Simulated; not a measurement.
# C (Fd-3m): C_i (6-fold void), q = +2, part 2 of 2

One charge state (+2) of a self-interstitial in C (Fd-3m), run in a cell of 128 host atoms with 1 C put in.

Plane-wave PAW DFT, PBEsol; relaxation and single points of a defect supercell at fixed charge in a uniform background.

So far. Step 2 (Relaxation, PBEsol): Among the bonds that opened: C77–C78 1.54 to 2.16 Å; C77–C70 1.54 to 2.18 Å.

## 3. Levels and charges at this geometry

Level of this step: plane-wave PAW DFT, PBEsol; single point of a charged defect supercell on the structure relaxed with PBEsol; PAW set soft_1.

The relaxed structure is kept and the sampling changed to a 2×2×2 shifted mesh. This run also reports how far each state near the gap is spread.

The sampling is now a 2×2×2 shifted mesh.

The input, qp2.point/input.yaml:

```yaml
crystal:
  checkpoint: "../qp2.relax.run"
  host: checkpoint
total_charge: 2
basis:
  ecutwfc: 420
  xc_grid: 2
hamiltonian:
  xc: pbesol
  pseudopotentials: { kind: paw, paw: { folder: soft_1 }, xc_functional: pbe }
kpoints:
  mp_grid: { grid: [2, 2, 2], shift: [0.5, 0.5, 0.5] }
scf:
  occupations: { method: fermi_dirac, width: 0.01 }
  max_iter: 60
output:
  forces: true
  eigenvalues: true
  charged_corrections:
    epsilon: 5.87
    static_epsilon: 5.87
    defect_position: [0.53125, 0.15625, 0.65625]
  eigenstates: { localisation: true }
  populations: true
  band_densities: [{ bands: [v1, v1] }, { bands: [c1, c1] }]
  write_density: true
  write_potential: true
  volumetric_format: npy
checkpoint:
  read: "../qp2.relax.run"
  write: "../qp2.point.run"
  compress: false
  write_wavefunctions: false
  write_every: 100000
```

The run is started by

```console
dft run input.yaml --threads 4 --pin off --max-ram 15073MiB --backend cpu --events-out ev --progress --plain --runs-dir out
```

Numbers of over 12 decimals in the logs are rounded to 6 here.

The program printed:

```text
[...]
crystal.checkpoint: the structure is that of <dir>, a `relax` run, at its step 23: its result, under pbesol at a charge of 2 e; 129 atoms read, 0 with a starting moment; crystal.structure_sha256 for this input is
[...]
Crystal: 129 atoms, lattice volume = 718.100 Å³
Basis set: ecut = 420 eV, 14163 PW (Γ), exchange–correlation on 144×144×144 points (8 copies of the dense FFT grid, shifted against one another)
Bands: 386, of which v1, the nominal top of the filled ones, is band 257 counted from 1 (256 counted from 0)
Symmetry: 1 space group operations
[...]
k-points: 4 of 8 (time reversal used)
[...]
iter 1 solved again at ethr=1.41e-5 eV; its pass at ethr=3.10e-3 eV (dr2=7.26e-2 eV) is discarded
[...]
SCF iter   6: F=-31837.549703 eV  HF=-31837.549703 eV  |F-HF|=3.85e-9  |Δ(HF+E_count)|=   4.08e-8  Δρ=9.18e-7  dr2=7.30e-9  ethr=1.95e-11  ⟨swp⟩=14.2  Hψ=10415  notcnv=0
SCF 1 converged in 6 iterations: F = -31837.549703 eV  dr2 = 7.30e-9
[...]
SCF converged after 6 iterations
Free energy (F): -31837.549703 eV
[...]
Internal energy: -31837.549703 eV  (E = F + TS)
E sigma→0 (E₀):  -31837.549703 eV
Fermi energy:    13.667630 eV
[...]
--- Forces (eV/Å), atoms counted from 1 ---
  atom   1  C      0.03594175     0.02197524     0.03595785
  atom   2  C     -0.03984029    -0.01118436    -0.03976712
  [... 37 atoms left out ...]
  atom  40  C      0.02981388    -0.03722521    -0.04015464
  [... 6 atoms left out ...]
  atom  47  C      0.02098403    -0.01692759     0.00306144
  atom  48  C     -0.02765055    -0.00335255    -0.05963794
  [... 21 atoms left out ...]
  atom  70  C     -0.25362330    -0.05594678    -0.24362868
  atom  71  C      0.16999976    -0.03560543     0.05515041
  atom  72  C     -0.02656324     0.03389403     0.00364782
  [... 4 atoms left out ...]
  atom  77  C     -0.03056333     0.48459749    -0.02202655
  atom  78  C      0.09062680     0.27885918     0.09067088
  atom  79  C      0.00100246    -0.02518054     0.05183084
  [... 49 atoms left out ...]
  atom 129  C      0.17859708    -0.42723366     0.16210451
  max |Σ_I F_I| component: 5.61e-6 eV/Å
--- Charged-cell corrections in eV (Makov–Payne, q = +2.000 e, ε = 5.870) ---
[...]
E_corr1          = +1.582420  (monopole, q²α_M/2εL)
[...]
--- Band table (eV) ---
[...]
[... further k-points left out ...]
--- Löwdin populations: 129 sites ---
  site symbol       q [e]
     0      C      3.9762
     1      C      3.9769
  [... 37 atoms left out ...]
    39      C      3.9816
  [... 6 atoms left out ...]
    46      C      3.9960
    47      C      3.9810
  [... 21 atoms left out ...]
    69      C      3.9634
    70      C      3.9543
    71      C      3.9856
  [... 4 atoms left out ...]
    76      C      3.7260
    77      C      3.9611
    78      C      3.9542
  [... 49 atoms left out ...]
   128      C      3.7308
  spilling = 0.003343 (of n_electrons = 514.000000)
--- Band densities, each state counted as filled ---
  window                                       electrons  max residual (eV)  cut levels
  bands: [v1, v1]                               2.000000             3.2e-9           0
  bands: [c1, c1]                               2.000000             1.2e-4           0
```

Elapsed: 2.2 min, on 4 threads of Arm Neoverse V1, shared host; peak memory 4.9 GiB.

In the SCF lines HF is the Harris–Foulkes energy and dr2 the Hartree energy of the density residual, in eV; the loop may stop once dr2 is under the threshold and the program's other checks hold. Hψ counts applications of the Hamiltonian.

Under PBEsol at a 2×2×2 shifted mesh the largest force component on this structure is 0.48 eV/Å, so it isn't at rest in these settings.

From eigenstates.tsv, first k-point; energies on the run's zero. The participation number counts the atoms that a state is spread over, of 129; bands count from 0.

```csv
spin,band,energy (eV),occupation,participation,largest share on,share
both,251,12.185,2.00,118.5,C17,0.02
both,252,12.355,2.00,117.9,C17,0.01
both,253,12.427,2.00,122.6,C2,0.01
both,254,12.883,2.00,114.1,C77,0.02
both,255,13.328,2.00,90.5,C129,0.06
both,256,13.433,2.00,120.7,C77,0.02
both,257,13.974,0.00,5.1,C77,0.43
both,258,14.004,0.00,5.6,C129,0.41
both,259,17.854,0.00,55.7,C77,0.06
both,260,17.955,0.00,79.6,C78,0.04
both,261,18.218,0.00,120.1,C78,0.01
```

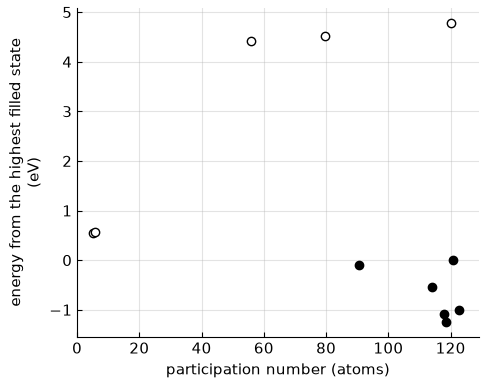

States next to the filling edge at the first k-point: energy against spread. Filled marks are occupied, open marks empty.

Under PBEsol at the first k-point of a 2×2×2 shifted mesh, the highest filled state is spread over 121 of 129 atoms, and the lowest empty one, 0.54 eV above it, is spread over 5 of 129 atoms.

Löwdin populations of the atoms near the centre, and their excess over far atoms of the same element, which can also hold differences between inequivalent host sites (the log counts sites from 0):

```csv
atom,distance from the centre (Å),electrons,excess
C129,0.92,3.731,-0.245
C78,1.49,3.961,-0.014
C70,1.50,3.963,-0.012
C79,1.54,3.954,-0.021
C72,1.54,3.986,0.010
C71,1.55,3.954,-0.021
C77,2.07,3.726,-0.250
C47,2.29,3.996,0.020
```

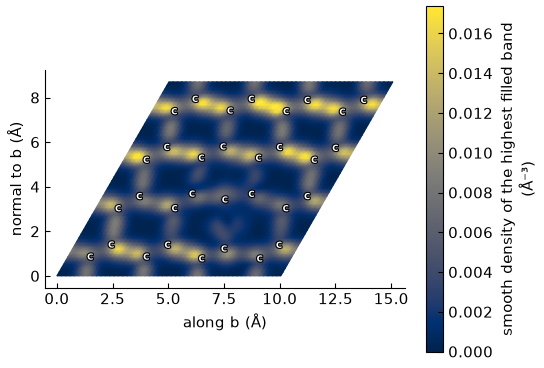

Smooth density of the highest filled band in the bc plane at fractional x = 0.531, through the centre, with atoms of C within 0.45 Å of it.

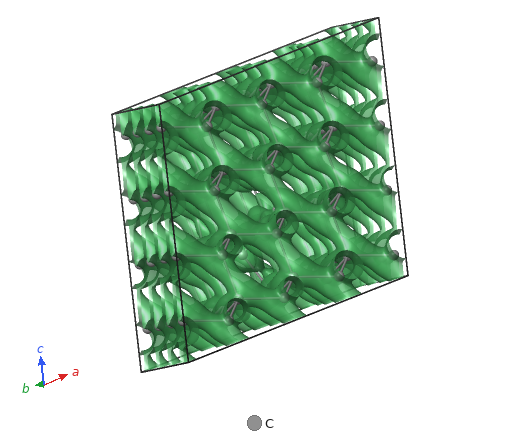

Surface of smooth density of the highest filled band = 0.004 Å⁻³, which holds about 70 % of the integral of its size.

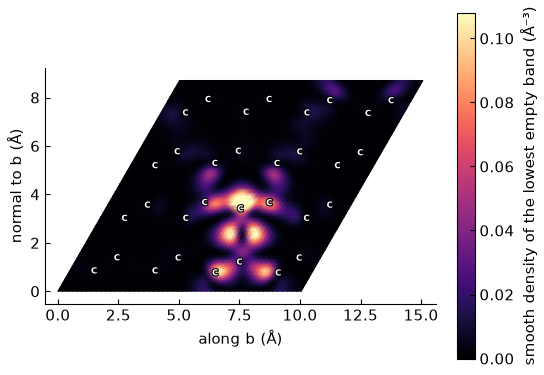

Smooth density of the lowest empty band in the bc plane at fractional x = 0.531, through the centre, with atoms of C within 0.45 Å of it.

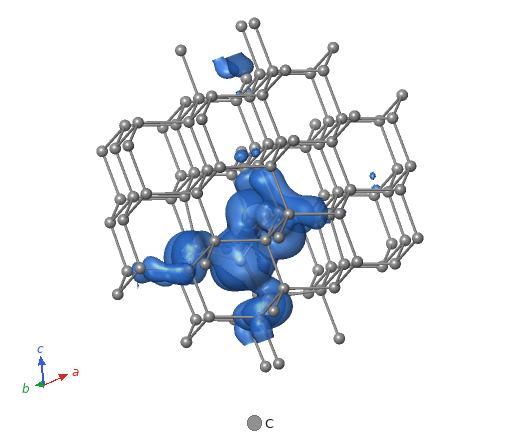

Surface of smooth density of the lowest empty band = 0.016 Å⁻³, which holds about 70 % of the integral of its size. Atoms within 5.5 Å of the centre are drawn.

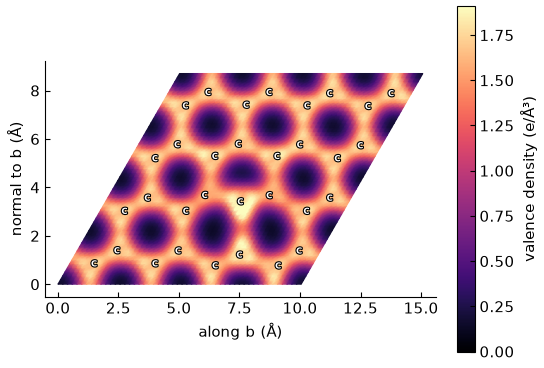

Valence density in the bc plane at fractional x = 0.531, through the centre, with atoms of C within 0.45 Å of it. It is the smooth field of the valence electrons, not physical close to the nuclei.

From the caveats of place-levels on the PBEsol run of this state at a 2×2×2 shifted mesh, each cut to its opening words:

- charge +2: how wide its charge is, is not read beside other atoms or cores, and a band state would take no correction
- charge +2: a band-filling correction moves a carrier to the host's band edge, which changes its energy by -0.729 eV
- charge +2: the far atoms show a dipole or second moment of the defect's charge, for which the correction takes or leaves out 0.106 eV: further moments aren't read, and [...]

## 4. Summary of results

| Property | Result |
| --- | --- |
| charge | +2 |
| total moment | none, the run has no spin polarisation |
| energy gained in the first finished relaxation of this state as set up | 12.72 eV, from the start as set up |
| largest displacement from the places given at the start | 0.92 Å |
| neighbours of C129 | C 1.29, C 1.39, C 1.40, C 2.17, C 2.17, C 2.19, C 2.19, C 2.20, C 2.20 Å |
| highest filled state at the first k-point | spread over 121 of 129 atoms |
| lowest empty state at the first k-point | 0.54 eV above it, spread over 5 of 129 atoms |

In words: At charge +2 the cell relaxes by 12.72 eV from its start (a figure that depends in part on that start) in its first finished relaxation; after the last one (PBEsol) atoms stand up to 0.92 Å from the places given at the start; at the first k-point the highest filled state is spread over 121 of 129 atoms and the lowest empty one lies 0.54 eV above it. place-levels (PBEsol) holds charge +2 at 0 μB (lowest) and 2 μB (0.45 eV over the lowest), and puts (+2/+1) at 0.00 eV (with band filling) above the valence top, with a gap of 4.02 eV. The energy fell by 12.720 eV from the randomly displaced start; against the sites as typed, C129 ends farthest off, by 0.92 Å, once the mean shift is taken out. C129 ends 0.92 Å from where it was put, so the defect's name tells the start alone. Against a neutral run at the same places, place-levels reads the difference in charge as narrow (1.09 Å where it is widest against the cell, wide from 1.42 Å); the carrier so read can be that of either run. Under PBEsol at a 2×2×2 shifted mesh, the place-levels run that reads this state adds a band-filling term of -0.73 eV, which it does where it finds carriers beyond a band edge of the host. Limits: PBEsol makes the gap too small and tends to spread out bound carriers; force components of up to 0.48 eV/Å remain in a run at the final settings.

[Logs are printed without paths, hosts, clocks, repeated set-up lines and the standing remarks that a program may print on its own settings, such as how far it seeks lower states.]

[Hosts, paths, dates, database ids (printed as entryN), source tags and the programs' standing remarks are cut or masked in the printed files.]

[A defect's name tells the site on which it was built; relaxed atoms can leave that site.]

[For some hosts the program warned that the k-mesh of the response run may be too coarse for force constants and the static dielectric constant; such warnings are not shown here.]
